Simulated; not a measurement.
# V_Ge in ThGeO4 (I4_1/amd), charge −3, part 2 of 2

How does the lattice of ThGeO4 (I4_1/amd) respond to V_Ge at charge −3, and which states lie at the filling edge? The model is a cell of 48 host atoms with 1 Ge taken out.

Plane-wave PAW DFT, PBEsol; relaxation and single points of a defect supercell at fixed charge in a uniform background.

So far: Set-up; Geometry, PBEsol.

## (2) Geometry, PBEsol (continued)

Level of this step: plane-wave PAW DFT, PBEsol; relaxation of all atoms of a defect supercell at fixed charge in a uniform background.

Relaxation path:

```tsv
step	energy less that of the first step (eV)	largest force component (eV/Å)
1	0.0000	4.8471
2	-3.3717	1.6754
3	-3.8616	0.2317
4	-3.8838	0.1285
5	-3.8729	0.1091
6	-3.8878	0.0292
7	-3.8882	0.0106
8	-3.8884	0.0080
```

Relaxation step 5 was tried and not accepted.

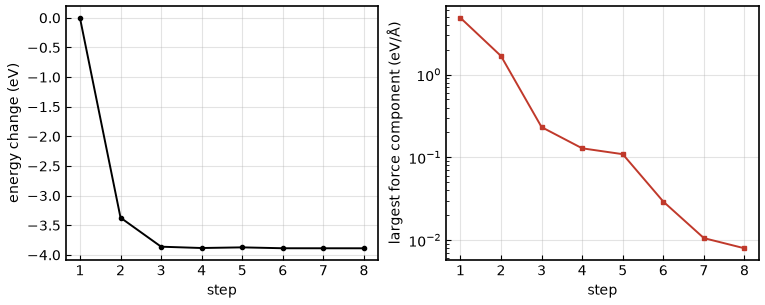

Energy and largest force along the relaxation.

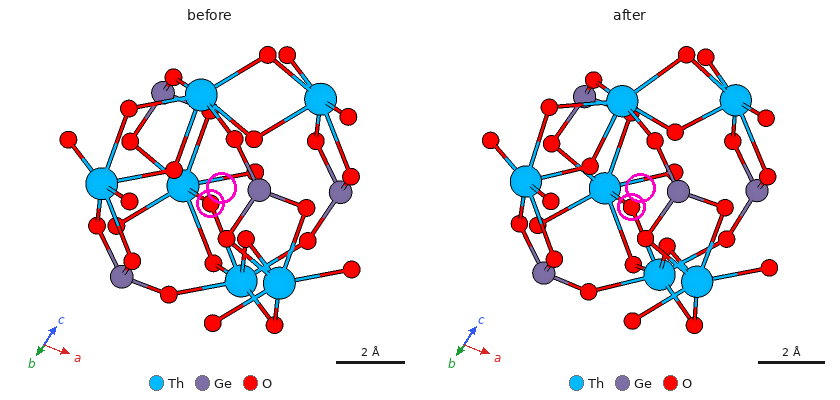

Before and after: the atoms that start within 5 Å of the centre. O33, which moves most, is ringed if it is among them. A ring with no atom in it marks the empty centre.

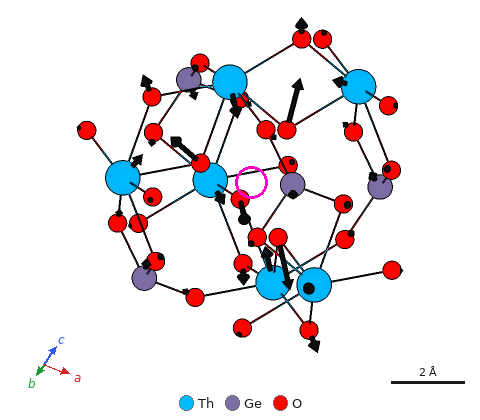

Displacements in the relaxation from the typed sites near the centre, exaggerated, the mean shift taken out; the longest in the cell stands for 0.26 Å. A ring marks the centre wherever it is empty.

The atoms that moved most (Å, from the sites as typed, ahead of the random displacement, the mean shift of all atoms taken out):

```tsv
atom	dx	dy	dz	length
O33	0.131	0.041	0.218	0.258
O46	-0.131	-0.040	0.218	0.258
O18	0.037	0.131	-0.217	0.257
O29	-0.037	-0.131	-0.217	0.256
Th4	0.000	0.000	-0.159	0.159
Th2	0.000	0.000	0.157	0.157
O37	-0.014	0.013	-0.103	0.105
O22	0.014	-0.012	0.103	0.104
```

The largest force component ends at 0.0080 eV/Å, within the tolerance of 0.02 eV/Å. The energy fell by 3.89 eV, counted from the randomly displaced start.

Neighbours of the ideal centre at the end:

```tsv
atom	distance (Å)
O33	2.006
O29	2.007
O46	2.011
O18	2.012
Th4	3.106
Th2	3.109
O42	3.616
O20	3.617
O39	3.620
O25	3.621
```

## (3) Single point on the relaxed structure

The relaxed structure is kept and the sampling changed to a 2×2×2 shifted mesh. This run also reports how far each state near the gap is spread, and the spin density at the nuclei.

The sampling is now a 2×2×2 shifted mesh.

Input file qm3_M1.point/input.yaml:

```yaml
crystal:
  checkpoint: "../qm3_M1.relax.run"
  host: checkpoint
total_charge: -3
basis:
  ecutwfc: 420
  xc_grid: 2
hamiltonian:
  xc: pbesol
kpoints:
  mp_grid: { grid: [2, 2, 2], shift: [0.5, 0.5, 0.5] }
magnetization:
  spin_polarized: true
  initial_magnetization: 1
  spin_locking: { lock_magnetization: hard }
scf:
  occupations: { method: fermi_dirac, width: 0.01 }
  max_iter: 60
output:
  forces: true
  eigenvalues: true
  charged_corrections:
    epsilon: [3.93, 3.93, 4.27]
    static_epsilon: [14.55, 14.55, 13.71]
    defect_position: [0.5, 0.5, 0.5]
  eigenstates: { localisation: true }
  populations: true
  efg: {}
checkpoint:
  read: "../qm3_M1.relax.run"
  write: "../qm3_M1.point.run"
  compress: false
  write_wavefunctions: false
  write_every: 100000
```

Launch:

```
dft run input.yaml --threads 4 --pin off --max-ram 7536MiB --backend cpu --events-out ev --progress --plain --runs-dir out
```

Numbers of over 12 decimals in the logs are rounded to 6 here.

The log of the run:

```text
[...]
crystal.checkpoint: the structure is that of <dir>, a `relax` run, at its step 8: its result, under pbesol at a charge of -3 e; 47 atoms read, 0 with a starting moment; crystal.structure_sha256 for this input is
Th: projections on atomic orbitals take those of the free atom [Xe 4f14 5d10] 5f0 6s2 6p6 6d2 7s2, of charge +0.00 (hamiltonian.pseudopotentials.projection_atoms); [...]
Th: output.efg is read without spin–orbit coupling, which moves field gradients at and beside such atoms by some per cent and up to a factor of two; PAW files take it under magnetization.noncollinear and magnetization.spin_orbit
[...]
Crystal: 47 atoms, lattice volume = 684.155 Å³
Basis set: ecut = 420 eV, 13357 PW (Γ), exchange–correlation on 144×144×144 points (8 copies of the dense FFT grid, shifted against one another)
Bands: 242, of which v1, the nominal top of the filled ones, is band 195 counted from 1 (194 counted from 0)
Symmetry: 1 space group operations
[...]
k-points: 4 of 8 (time reversal used)
[...]
Stability of the state it starts from, as read at its close in the collinear treatment: not read negative (Ritz values of 1 − χ₀K, real part plus size of imaginary part, from 0.96 to 1.0, by its mixing steps under no symmetry); [...]
Starting moments: Σ|m| = 1 μB on 47 of 47 sites; this step starts from the density that it was given
[...]
iter 1 solved again at ethr=3.64e-6 eV; its pass at ethr=3.10e-3 eV (dr2=1.41e-2 eV) is discarded
SCF iter   1: F=—  HF=-152189.878693 eV  |F-HF|=—  |Δ(HF+E_count)|=         —  Δρ=1.66e-3 (↑2.43e-4 ↓1.66e-3)  dr2=1.36e-2  dr2_m=4.21e-3  M=1.000 μB ∫|m|=1.096 μB  β_m=0.30  ethr=3.64e-6  ⟨swp⟩=5.0  Hψ=12617  notcnv=0
[...]
spin=Collinear: Kerker preconditioning applied to the charge; magnetization (m = ρ↑ − ρ↓) channel mixes plain (no charge-response kernel on spin).
SCF iter   2: F=—  HF=-152189.878123 eV  |F-HF|=—  |Δ(HF+E_count)|=   5.70e-4  Δρ=1.16e-3 (↑2.23e-4 ↓1.16e-3)  dr2=6.30e-3  dr2_m=2.30e-3  M=1.000 μB ∫|m|=1.094 μB  β_m=0.55  ethr=3.50e-6  ⟨swp⟩=2.0  Hψ=2038  notcnv=0
[...]
SCF iter  19: F=-152189.878430 eV  HF=-152189.878430 eV  |F-HF|=3.32e-9  |Δ(HF+E_count)|=  3.20e-10  Δρ=5.80e-7 (↑5.16e-8 ↓5.80e-7)  dr2=3.94e-9  dr2_m=5.16e-10  M=1.000 μB ∫|m|=1.090 μB  ethr=1.96e-12  ⟨swp⟩=2.0  Hψ=3486  notcnv=0
SCF 1 converged in 19 iterations: F = -152189.878430 eV  dr2 = 3.94e-9
[...]
SCF converged after 19 iterations
[...]
Magnetization: 1.0000 μB (195.0000 up, 194.0000 down)
Absolute magnetization: 1.0945 μB (∫|ρ↑−ρ↓|, with the PAW one-centre terms)
[...]
Per-site moments (μB) at R_I (Å): [(9.381517071133544e-6, 0.955764), (-0.000113521, 0.929103), (1.023948184511891e-6, 0.955229), [... 44 left out ...]
Free energy (F): -152189.878430 eV
[...]
Internal energy: -152189.868012 eV  (E = F + TS)
E sigma→0 (E₀):  -152189.873221 eV
Entropy (-TS):   -0.010418 eV (-0.222 meV/atom)
Fermi energy:    7.877573 (↑ 9.595640, ↓ 7.877573) eV
[...]
--- Forces (eV/Å), atoms counted from 1 ---
  atom   1  Th    -0.00131275    -0.00212205     0.00209558
  atom   2  Th     0.00043289     0.00741144    -0.01075301
  [... 1 atom left out ...]
  atom   4  Th     0.00253121     0.00148548     0.02016561
  [... 13 atoms left out ...]
  atom  18  O     -0.04191543    -0.03172556    -0.02517936
  [... 1 atom left out ...]
  atom  20  O     -0.00299188     0.00975684    -0.01193728
  [... 4 atoms left out ...]
  atom  25  O      0.00185186    -0.01166973    -0.01618425
  [... 3 atoms left out ...]
  atom  29  O      0.04173666     0.02793863    -0.02330788
  [... 3 atoms left out ...]
  atom  33  O     -0.03109867    -0.04417452     0.02255469
  [... 5 atoms left out ...]
  atom  39  O      0.01203611    -0.00470663     0.01405852
  [... 2 atoms left out ...]
  atom  42  O     -0.01374490     0.00744152     0.01355150
  [... 3 atoms left out ...]
  atom  46  O      0.03594001     0.04217920     0.02126545
  [... 1 atom left out ...]
  max |Σ_I F_I| component: 7.19e-5 eV/Å
--- PAW observables at the nuclei: V_zz in 10²¹ V/m², potentials from the cell's mean, atoms counted from 1 ---
  [... 2 lines on atoms farther from the defect left out ...]
  atom   2  Th V_zz =   +12.814021   η = 0.6342   by run symmetry: allowed
            electrostatic potential = -20415.028254 V   contact ρ = 31035313.431348 e/Å³   contact ρ_s (e/Å³): all electrons -0.269770, valence -0.299293
  [... 2 lines on atoms farther from the defect left out ...]
  atom   4  Th V_zz =   +12.895838   η = 0.6137   by run symmetry: allowed
[...]
atom  18  O  V_zz =    +3.077427   η = 0.5334   by run symmetry: allowed
[...]
atom  20  O  V_zz =    +8.409251   η = 0.0767   by run symmetry: allowed
[...]
atom  25  O  V_zz =    +8.403625   η = 0.0784   by run symmetry: allowed
[...]
atom  29  O  V_zz =    +3.053135   η = 0.5402   by run symmetry: allowed
[...]
atom  33  O  V_zz =    +2.965535   η = 0.5611   by run symmetry: allowed
[...]
atom  39  O  V_zz =    +8.401139   η = 0.0800   by run symmetry: allowed
[...]
atom  42  O  V_zz =    +8.402810   η = 0.0785   by run symmetry: allowed
[...]
atom  46  O  V_zz =    +2.968414   η = 0.5622   by run symmetry: allowed
[...]
F Makov-Payne    = n/a  (the rows are of the electrons' constant alone; dft place-levels tells what screens the charge)
[...]
--- Band table (eV; the first three rows and the last of 8) ---
[...]
[... further k-points left out ...]
--- Löwdin populations: 47 sites ---
  site symbol       q [e]    m [muB]
     0     Th     10.9237    -0.0002
     1     Th     10.9670    -0.0111
  [... 1 atom left out ...]
     3     Th     10.9670    -0.0109
  [... 13 atoms left out ...]
    17      O      6.4293     0.1694
  [... 1 atom left out ...]
    19      O      6.6337     0.0141
  [... 4 atoms left out ...]
    24      O      6.6338     0.0143
  [... 3 atoms left out ...]
    28      O      6.4294     0.1685
  [... 3 atoms left out ...]
    32      O      6.4297     0.1659
  [... 5 atoms left out ...]
    38      O      6.6336     0.0145
  [... 2 atoms left out ...]
    41      O      6.6337     0.0143
  [... 3 atoms left out ...]
    45      O      6.4295     0.1658
  [... 1 atom left out ...]
  spilling = 0.004120 (of n_electrons = 389.000000)
```

It took 3 min on 4 threads of Arm Neoverse V1, shared host; peak memory 3.6 GiB.

Reading the cycles: dr2 is the Hartree energy of the density residual (eV), the measure of convergence; HF is the Harris–Foulkes estimate of the energy, which meets the free energy F at convergence.

Under PBEsol at a 2×2×2 shifted mesh the largest force component on this structure is 0.11 eV/Å, so it isn't at rest in these settings.

States next to the filling edge at the first k-point, on the run's own zero (eigenstates.tsv). The participation number counts the atoms that a state is spread over, of 47; bands count from 0.

```tsv
spin	band	energy (eV)	occupation	participation	largest share on	share
down	188	7.279	1.00	9.5	O18	0.16
down	189	7.329	1.00	13.6	O18	0.14
down	190	7.412	1.00	12.0	O46	0.16
down	191	7.504	1.00	9.6	O29	0.18
down	192	7.643	1.00	12.1	O33	0.15
down	193	7.841	0.98	10.7	O33	0.15
down	194	7.898	0.12	10.3	O18	0.15
down	195	11.558	0.00	40.6	Ge14	0.05
down	196	12.258	0.00	12.1	Th1	0.22
down	197	12.297	0.00	16.2	Th3	0.20
down	198	12.459	0.00	11.7	Th3	0.19
up	189	7.221	1.00	11.1	O18	0.18
up	190	7.243	1.00	10.8	O46	0.17
up	191	7.397	1.00	10.4	O29	0.17
up	192	7.464	1.00	12.5	O33	0.14
up	193	7.610	1.00	14.0	O29	0.16
up	194	7.623	1.00	13.5	O46	0.15
up	195	11.552	0.00	40.7	Ge14	0.05
up	196	12.254	0.00	12.4	Th1	0.22
up	197	12.291	0.00	15.8	Th3	0.21
up	198	12.454	0.00	11.8	Th3	0.19
up	199	12.511	0.00	9.8	Th1	0.26
```

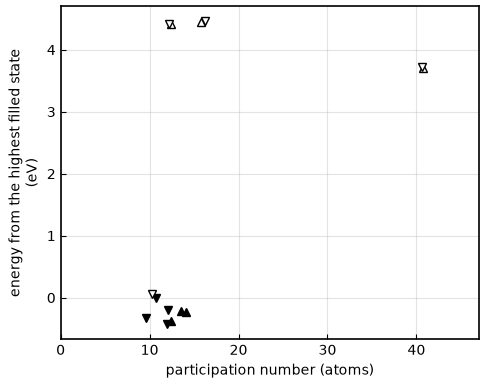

States next to the filling edge at the first k-point: energy against spread. Filled marks are occupied, open marks empty; triangles up and down are the spins.

Löwdin populations of the atoms near the centre, and their excess over far atoms of the same element, which can also hold differences between inequivalent host sites (the log counts sites from 0):

```tsv
atom	distance from the centre (Å)	electrons	excess
O33	2.01	6.430	-0.221
O29	2.01	6.429	-0.222
O46	2.01	6.430	-0.222
O18	2.01	6.429	-0.222
Th4	3.11	10.967	0.043
Th2	3.11	10.967	0.043
O42	3.62	6.634	-0.017
O20	3.62	6.634	-0.017
```

The largest moments in the atoms' spheres: O18 0.16, O29 0.16, O33 0.15, O46 0.15, O31 0.03, O16 0.03 μB.

Contact couplings A = (2/3) μ0 ge μB gN μN ρs / (2S h), for each element's most abundant magnetic isotope:

```tsv
atom	isotope	distance from the centre (Å)	contact spin density (e/Å³)	A (MHz)
Th5	229Th	3.92	1.53	32.7
Th7	229Th	3.93	1.53	32.7
Th6	229Th	3.92	1.51	32.2
Th8	229Th	3.93	1.50	32.0
O18	17O	2.01	0.0716	-6.4
O29	17O	2.01	0.0709	-6.4
O46	17O	2.01	0.0697	-6.3
O33	17O	2.01	0.0693	-6.2
Th2	229Th	3.11	-0.270	-5.8
Th4	229Th	3.11	-0.262	-5.6
```

From the caveats of place-levels on the PBEsol run of this state at a 2×2×2 shifted mesh, each cut to its opening words:

- charge −3 (1 μB): it parts from the run at its places by a charge that spreads by about 3.5 Å along one vector (1.4 Å or more is wide), by its potential at epsilon [3.93, 3.93, [...]
- charge −3 (1 μB): its alignment with the host at atomic sites is doubtful: the cell is too small to show whether the defect's potential has decayed: take a larger one

## (4) Summary of results

| Item | Value |
| --- | --- |
| charge | −3 |
| total moment | 1.00 μB, locked in the input |
| energy gained in the first finished relaxation of this state as set up | 3.89 eV, from the randomly displaced start |
| largest displacement from the ideal sites | 0.26 Å |
| atoms nearest to the centre | O 2.01, O 2.01, O 2.01, O 2.01, Th 3.11, Th 3.11 Å |
| states at the filling edge | filled in part |
| largest moment in an atom's sphere | 0.16 μB on O18; 3 others come within a tenth of that |

**Reading.** At charge −3 the cell relaxes by 3.89 eV from its start (a figure that depends in part on that start) in its first finished relaxation; after the last one (PBEsol) atoms stand up to 0.26 Å from the ideal sites. place-levels (PBEsol) holds charge −3 at 1 μB, and puts (−2/−3) at 0.94 eV and (−3/−4) at 1.03 eV above the valence top, with a gap of 3.90 eV. The energy fell by 3.888 eV from the randomly displaced start; against the sites as typed, O33 ends farthest off, by 0.26 Å, once the mean shift is taken out. Against a neutral run at the same places, place-levels reads the difference in charge as wide (3.50 Å where it is widest against the cell, wide from 1.40 Å); the carrier so read can be that of either run. Under PBEsol at a 2×2×2 shifted mesh, some levels at the filling edge are filled in part, under a smearing of 0.01 eV. What this leaves open: PBEsol makes the gap too small and tends to spread out bound carriers; spin–orbit coupling, which can matter with heavy atoms, is left out; force components of up to 0.11 eV/Å remain in a run at the final settings.

[Logs are printed without paths, hosts, clocks, repeated set-up lines and the standing remarks that a program may print on its own settings, such as how far it seeks lower states.]

[Hosts, paths, dates, database ids (printed as entryN), source tags and the programs' standing remarks are cut or masked in the printed files.]

[A defect's name tells the site on which it was built; relaxed atoms can leave that site.]

[For some hosts the program warned that the k-mesh of the response run may be too coarse for force constants and the static dielectric constant; such warnings are not shown here.]
